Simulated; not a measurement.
# Angle-resolved view of the (100) face of rock-salt YSe (8-atom slab), part 3 of 3

How far below the vacuum do the levels of the (100) face of rock-salt YSe (8-atom slab) lie, and where along the normal do they sit?

DFT, LDA, plane-wave PAW, default files, scalar-relativistic (the session's first sound run).

So far, work function, upper face (eV): step 3 (relaxation) 2.69; step 4 (bands by layer) 2.7.

## (5) With r²SCAN

This step: DFT, r2SCAN, plane-wave PAW, default files, scalar-relativistic.

The run is repeated with r²SCAN on the same cell, to see how much the levels hang on the functional.

input.yaml

```yaml
crystal:
  lattice:
    - [4.0326299731, 0.0, 0.0]
    - [-4.0326299731, 4.0326299731, 0.0]
    - [0.0, 0.0, 24.5545]
  atoms:
    - { symbol: Se, position: [1.0, 1.0, 0.6786218787] }
    - { symbol: "Y", position: [1.0, 0.5, 0.6666498696] }
    - { symbol: Se, position: [1.0, 0.5, 0.558064713] }
    - { symbol: "Y", position: [1.0, 1.0, 0.558064713] }
    - { symbol: Se, position: [1.0, 1.0, 0.441935287] }
    - { symbol: "Y", position: [1.0, 0.5, 0.441935287] }
    - { symbol: "Y", position: [1.0, 1.0, 0.3333501304] }
    - { symbol: Se, position: [1.0, 0.5, 0.3213781213] }
kpoints:
  mp_grid: { grid: [10, 10, 1] }
scf:
  occupations: { method: fermi_dirac, width: 0.02 }
  n_extra_bands: 12
hamiltonian:
  xc: r2scan
  pseudopotentials: { kind: paw }
output:
  forces: true
  write_potential: true
  volumetric_format: []
  eigenstates:
    kpoints:
      - [0.5, 0.0, 0.0]
      - [0.45833333, 0.0, 0.0]
      - [0.41666667, 0.0, 0.0]
      - [0.375, 0.0, 0.0]
      - [0.33333333, 0.0, 0.0]
      - [0.29166667, 0.0, 0.0]
      # [... 29 more points ...]
      - [0.05555556, 0.05555556, 0.0]
      - [0.02777778, 0.02777778, 0.0]
    e_range: [-8.0, 6.0]
    unfold:
      supercell_matrix: [[1, 0, 0], [0, 1, 0], [0, 0, 1]]
      layers:
        axis: 3
        edges: [0.168497, 0.387643, 0.43972, 0.56028, 0.618342, 0.841524]
```

Started as:

```bash
> dft run input.yaml --threads 4 --pin off --max-ram 8192MiB --backend cpu --events-out ev --progress --plain --runs-dir out
```

Numbers of over 12 decimals in the logs are rounded to 6 here.

What it wrote:

```text
[...]
Crystal: 8 atoms, lattice volume = 399.308 Å³
Basis set: ecut = 500 eV, 10249 PW (Γ), exchange–correlation on 120×180×720 points (64 copies of the dense FFT grid, shifted against one another)
Bands: 66, of which v1, the nominal top of the filled ones, is band 54 counted from 1 (53 counted from 0)
Symmetry: 16 space group operations
[...]
k-points: 21 of 100
[...]
SCF iter   1: F=—  HF=-37366.116858 eV  |F-HF|=—  |Δ(HF+E_count)|=         —  Δρ=4.09e-3  dr2=1.75e-1  dr2_τ=4.30e-2  ethr=1.77e-3  ⟨swp⟩=7.5  Hψ=5387  notcnv=0  defer=12
[...]
SCF iter   9: F=-37366.315684 eV  HF=-37366.315684 eV  |F-HF|=5.62e-9  |Δ(HF+E_count)|=   4.19e-8  Δρ=1.84e-6  dr2=3.75e-8  dr2_τ=6.05e-10  ethr=9.26e-11  ⟨swp⟩=18.2  Hψ=10207  notcnv=0
SCF 1 converged in 9 iterations: F = -37366.315684 eV  dr2 = 3.75e-8
[...]
WARN: The output density's exchange-correlation potential varies sharply where the density is thin. Do not read a vacuum level from v_tot or v_xc, or from such a field of the output density. On a cell that repeats whose density bears no net charge and no dipole along the vacuum's axis use v_es (v_loc + v_h of the components); under efield.dipole_correction with no amplitude use v_es + v_field, which holds any externa [...]
SCF converged after 9 iterations
Free energy (F): -37366.315684 eV
[...]
Internal energy: -37366.307431 eV  (E = F + TS)
E sigma→0 (E₀):  -37366.311557 eV
Entropy (-TS):   -0.008253 eV (-1.032 meV/atom)
Fermi energy:    5.015590 eV
[...]
--- Forces (eV/Å), atoms counted from 1 ---
  atom   1  Se     0.00000000     0.00000000     0.34021824
  atom   2  Y      0.00000000    -0.00000000     0.31643517
  atom   3  Se     0.00000000     0.00000000    -0.67504821
  atom   4  Y      0.00000000     0.00000000     0.23776617
  atom   5  Se     0.00000000     0.00000000     0.67504821
  atom   6  Y      0.00000000     0.00000000    -0.23776617
  atom   7  Y      0.00000000    -0.00000000    -0.31643517
  atom   8  Se     0.00000000     0.00000000    -0.34021824
  max |Σ_I F_I| component: 1.67e-16 eV/Å
--- Band table (eV; the first three rows and the last of 21) ---
  k-point 0: bands = [... 50 lower, 1.4167, 1.4167, 2.8457, 3.2935, 4.0891, 4.6582, 5.0336, 5.0336, ... 8 higher]
  k-point 1: bands = [... 50 lower, 1.1792, 1.2326, 3.2199, 3.6404, 4.3699, 4.9113, 4.9997, 5.1016, ... 8 higher]
  k-point 2: bands = [... 50 lower, 0.8048, 0.8345, 4.0053, 4.3545, 4.7916, 5.1767, 5.3034, 5.4654, ... 8 higher]
  k-point 20: bands = [... 50 lower, 0.8999, 0.8999, 3.0725, 3.0725, 4.7044, 4.7044, 6.8187, 6.8187, ... 8 higher]
```

Run time: 24 s. Hardware: 4 threads of INTEL XEON PLATINUM 8581C at 2.10GHz (Emerald Rapids), shared host; peak memory 2.2 GiB; 92 s of CPU time.

Numbers from this step:

- free energy: -37366.3157 eV
- energy at zero smearing: -37366.3116 eV
- smearing term TS: 0.008253 eV
- Fermi energy: 5.016 eV
- work function, upper face: 2.212 eV
- work function, lower face: 2.212 eV

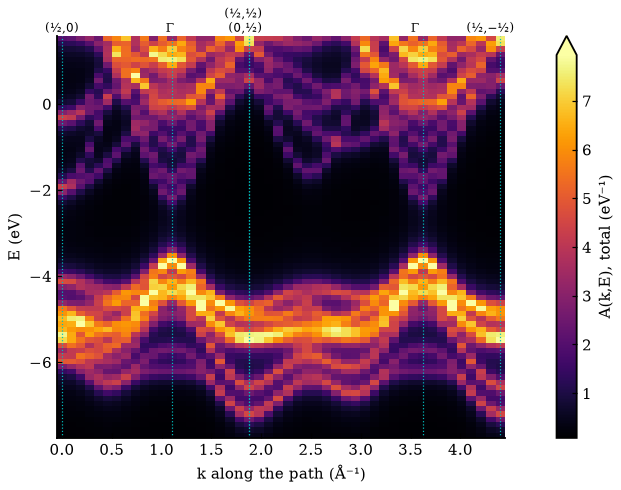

A(k,E), total over k along the path and E. Zero: Fermi level.

Peaks of A(k,E) at the labelled points: for each region the eleven nearest the zero at most, each over 6 % of that point's highest, and the highest may be left out; weight and spread sum the levels within three half widths or 0.3 eV, so near peaks share levels. Peaks of the spectral function, the first 40 of 112 rows:

```tsv
point	weight on	E (eV)	A (1/eV)	weight near the peak	rms spread of levels (eV)
(½,0)	total	-5.94	5.109	4	0.23
(½,0)	total	-5.36	7.73	6	0.187
(½,0)	total	-5.04	6.975	6	0.217
(½,0)	total	-4.82	6.274	4	0.124
(½,0)	total	-4.12	4.735	2	0
(½,0)	total	-1.94	4.368	2	0
(½,0)	total	-0.32	4.365	2	0
(½,0)	top	-5.46	1.248	1.426	0.202
(½,0)	top	-5.02	2.515	1.706	0.157
(½,0)	top	-4.82	2.119	1.575	0.123
(½,0)	top	-4.12	1.953	0.855	0
(½,0)	top	-1.94	0.75	0.336	0
(½,0)	top	-0.32	1.301	0.599	0
(½,0)	middle	-5.94	2.523	1.6	0.215
(½,0)	middle	-5.34	2.697	1.553	0.12
(½,0)	middle	-4.8	1.055	0.463	0.108
(½,0)	middle	-4.12	0.293	0.086	0
(½,0)	middle	-1.94	1.424	0.659	0
(½,0)	middle	-0.32	0.88	0.4	0
Γ	total	-4.14	6.571	5	0.148
Γ	total	-3.64	8.779	4	0.035
Γ	total	-2.16	2.594	2	0.224
Γ	total	-1.72	2.617	2	0.224
Γ	total	-0.92	2.637	1	0
Γ	total	-0.34	3.215	3	0.177
Γ	total	0.02	5.384	4	0.245
Γ	total	0.32	3.945	4	0.259
Γ	total	0.66	4.238	5	0.265
Γ	total	1	7.703	7	0.244
Γ	total	1.26	6.998	6	0.178
Γ	top	-4.92	1.079	0.444	0
Γ	top	-4.34	1.072	0.501	0.11
Γ	top	-3.64	3.801	1.842	0.035
Γ	top	-2.16	0.417	0.436	0.204
Γ	top	-1.72	0.763	0.436	0.204
Γ	top	-0.92	0.885	0.362	0
Γ	top	-0.34	0.646	0.515	0.181
Γ	top	0.02	1.001	0.853	0.263
Γ	top	0.34	1.078	0.792	0.223
Γ	top	1.02	2.256	2.03	0.215
```

The planar mean, electrostatic potential oscillates, so the rows of the table below give means over windows of 2 Å about each position, cut where the curve ends. Its maxima inside the range that stand out by 2 % of the span (Å: eV): 9.4: -0.785, 12.3: -0.306, 15.1: -0.785. Its minima: 8.2: -14.0, 10.9: -14.3, 13.6: -14.3, 16.4: -14.0.

From the Fermi level. The planar mean, electrostatic potential by z; means over each step:

```tsv
z (Å)	planar mean, electrostatic potential (eV)
0	2.21
2	2.21
4	2.21
6	1.43
8	-9.46
10	-6.57
12	-4.93
14	-9.25
16	-8.34
18	-0.714
20	2.19
22	2.21
24	2.21
```

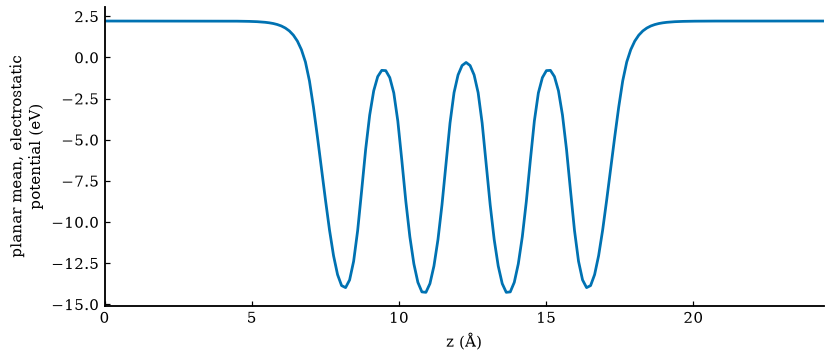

Planar mean, electrostatic potential, plotted against z.

Levels are drawn here with a half width of 0.15 eV, so heights of A(k,E) don't compare between steps with other widths.

Side by side:

```tsv
quantity	this run	base run	difference
work function, upper face (eV)	2.2116	2.7	-0.488
work function, lower face (eV)	2.2116	2.7	-0.488
```

The two runs differ clearly in the work function, upper face: 2.21 eV against 2.7 eV.

## (6) Constant-energy maps

This step: DFT, LDA, plane-wave PAW, default files, scalar-relativistic.

Analysers record intensity over the zone at fixed energy, so the same weights are taken on a square grid of wave vectors.

input.yaml, the sections that differ from step 5:

```yaml
hamiltonian:
  xc: lda
  pseudopotentials: { kind: paw }
output:
  forces: true
  write_potential: true
  volumetric_format: []
  eigenstates:
    kpoints:
      - [0.1232835, 0.0, 0.0]
      - [0.2109551, -0.0876717, 0.0]
      - [0.2986268, -0.1753433, 0.0]
      - [0.3862984, -0.263015, 0.0]
      - [0.4739701, -0.3506866, 0.0]
      - [-0.4383583, -0.4383583, 0.0]
      # [... 67 more points ...]
      - [0.0, -0.0876717, 0.0]
      - [0.0, 0.0, 0.0]
    e_range: [-3.0, 1.5]
    unfold:
      supercell_matrix: [[1, 0, 0], [0, 1, 0], [0, 0, 1]]
      layers:
        axis: 3
        edges: [0.168497, 0.387643, 0.43972, 0.56028, 0.618342, 0.841524]
# crystal, kpoints, scf: as in step 5
```

What it wrote:

```text
[...]
Crystal: 8 atoms, lattice volume = 399.308 Å³
Basis set: ecut = 420 eV, 7819 PW (Γ)
Bands: 66, of which v1, the nominal top of the filled ones, is band 54 counted from 1 (53 counted from 0)
Symmetry: 16 space group operations
[...]
k-points: 21 of 100
[...]
SCF iter   1: F=—  HF=-36529.114645 eV  |F-HF|=—  |Δ(HF+E_count)|=         —  Δρ=3.80e-3  dr2=1.29e-1  ethr=1.77e-3  ⟨swp⟩=7.6  Hψ=5388  notcnv=0  defer=8
[...]
SCF iter   7: F=-36529.102778 eV  HF=-36529.102778 eV  |F-HF|=4.76e-8  |Δ(HF+E_count)|=   1.60e-7  Δρ=4.32e-6  dr2=8.94e-8  ethr=9.26e-11  ⟨swp⟩=17.4  Hψ=11050  notcnv=0
SCF 1 converged in 7 iterations: F = -36529.102778 eV  dr2 = 8.94e-8
[...]
SCF converged after 7 iterations
Free energy (F): -36529.102778 eV
[...]
Internal energy: -36529.094217 eV  (E = F + TS)
E sigma→0 (E₀):  -36529.098498 eV
Entropy (-TS):   -0.008561 eV (-1.070 meV/atom)
Fermi energy:    4.510594 eV
[...]
--- Forces (eV/Å), atoms counted from 1 ---
  atom   1  Se     0.00000000     0.00000000     0.01575068
  atom   2  Y      0.00000000     0.00000000     0.02904004
  atom   3  Se     0.00000000     0.00000000    -0.58399875
  atom   4  Y      0.00000000     0.00000000     0.19854539
  atom   5  Se     0.00000000     0.00000000     0.58399875
  atom   6  Y      0.00000000     0.00000000    -0.19854539
  atom   7  Y      0.00000000     0.00000000    -0.02904004
  atom   8  Se     0.00000000     0.00000000    -0.01575068
  max |Σ_I F_I| component: 6.94e-18 eV/Å
--- Band table (eV; the first three rows and the last of 21) ---
  k-point 0: bands = [... 50 lower, 1.4181, 1.4181, 2.3909, 2.8251, 3.5745, 4.1233, 4.5210, 4.5210, ... 8 higher]
  k-point 1: bands = [... 50 lower, 1.1704, 1.2242, 2.7751, 3.1778, 3.8549, 4.3658, 4.4831, 4.5861, ... 8 higher]
  k-point 2: bands = [... 50 lower, 0.7860, 0.8151, 3.5282, 3.8590, 4.2662, 4.6362, 4.7791, 4.8768, ... 8 higher]
  k-point 20: bands = [... 50 lower, 0.8985, 0.8985, 2.6425, 2.6425, 4.2368, 4.2368, 6.2246, 6.2246, ... 8 higher]
```

It took 19 s on 4 threads; peak memory 1.5 GiB; 73 s of CPU time.

Numbers from this step:

| Property | Result |
| --- | --- |
| free energy | -36529.1028 eV |
| energy at zero smearing | -36529.0985 eV |
| smearing term TS | 0.008561 eV |
| Fermi energy | 4.511 eV |
| work function, upper face | 2.7 eV |
| work function, lower face | 2.7 eV |

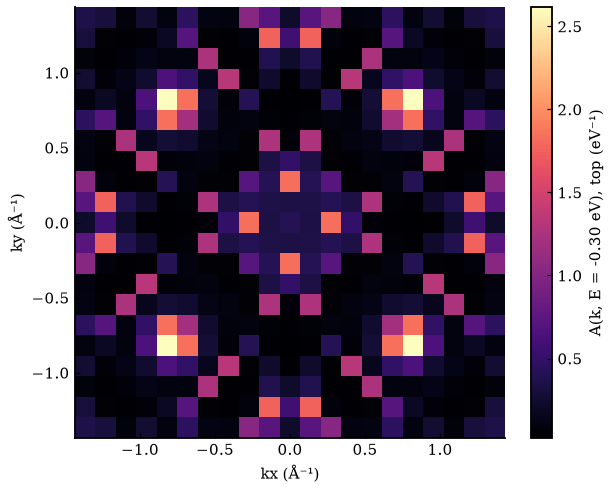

A(k, E = -0.30 eV), top over kx and ky. Zero: Fermi level; centre [0, 0, 0]; axes [1, 0, 0], [0, 1, 0].

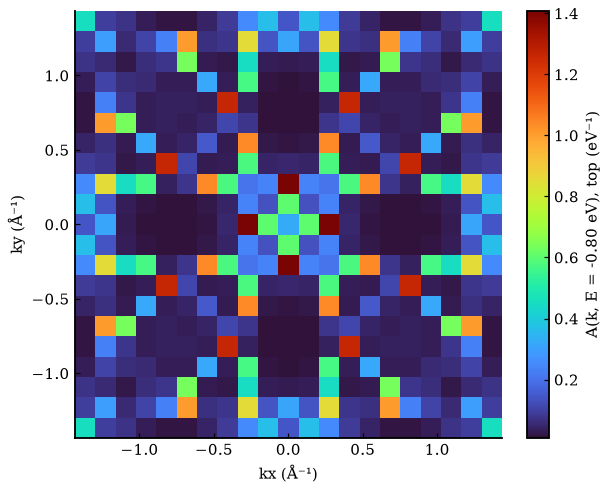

A(k, E = -0.80 eV), top over kx and ky. Zero: Fermi level; centre [0, 0, 0]; axes [1, 0, 0], [0, 1, 0].

Levels are drawn here with a half width of 0.05 eV, so heights of A(k,E) don't compare between steps with other widths.

In the map at -0.30 eV the intensity peaks 1.16 Å⁻¹ from the map's centre (the map runs past the first zone), and 14 % of the points pass 30 % of that peak; the grid step of 0.14 Å⁻¹ is coarse against sharp contours.

## (7) Outcome

```yaml
work_function: 2.70 eV
states_held_at_the_top: 0.86 eV at Γ (41 % on each face)
y_4d_centre_of_the_filled_part_above_minus_10_ev_from_the_plotted_curve_layer_1: -3.01 eV
y_4d_centre_of_the_filled_part_above_minus_10_ev_from_the_plotted_curve_layer_3: -3.05 eV
```

**Reading.** The Fermi level of the (100) face of rock-salt YSe (8-atom slab) lies 2.70 eV below the vacuum. 1 level of weight over 0.3 between −3.0 and 1.3 eV at the labelled points keeps to the outer layers (over 36 % in the top region, under 6 % in the middle), as surface states do (in so thin a slab a quantum-well level with a node in the middle can look the same); it lies at 0.86 eV (Γ), an empty state that only inverse or two-photon photoemission would see. At 21.2 eV the valence spectrum has its highest listed peaks within 10.8 eV at 0.3 eV (Y 4d) and 4.5 eV (Se 4p). At 1486.7 eV the valence spectrum has its highest listed peak within 13 eV at 4.5 eV (Se 4p), and the deeper Y 4p line at 23.6 eV is higher still (without the spin–orbit splitting that a measurement shows). The shell named is the one with most of the intensity, cross sections included, not always the one with most states there. In the main run, from 1486.7 eV towards hard X-rays the Se 4s share grows by 8 points, as its cross section falls more slowly with photon energy than those of the shells it gains on. With r²SCAN, the work function moves from 2.70 to 2.21 eV. Small or evenly spaced maxima in the DOS and spectra can be ripples of the k-mesh or the slab's few quantum-well levels. The slab's own atoms span 8.8 Å, so bulk bands appear as a few quantum-well levels, and states of the two faces can mix.

[Logs are printed without paths, hosts, clocks, repeated set-up lines and the standing remarks that a program may print on its own settings, such as how far it seeks lower states.]

[Hosts, paths, dates, database ids (printed as entryN), source tags and the programs' standing remarks are cut or masked in the printed files.]

[Maps of the electrostatic potential energy from the program leave out the sawtooth potential of an applied field or a dipole correction, so their vacuum need not be flat; work functions include it.]
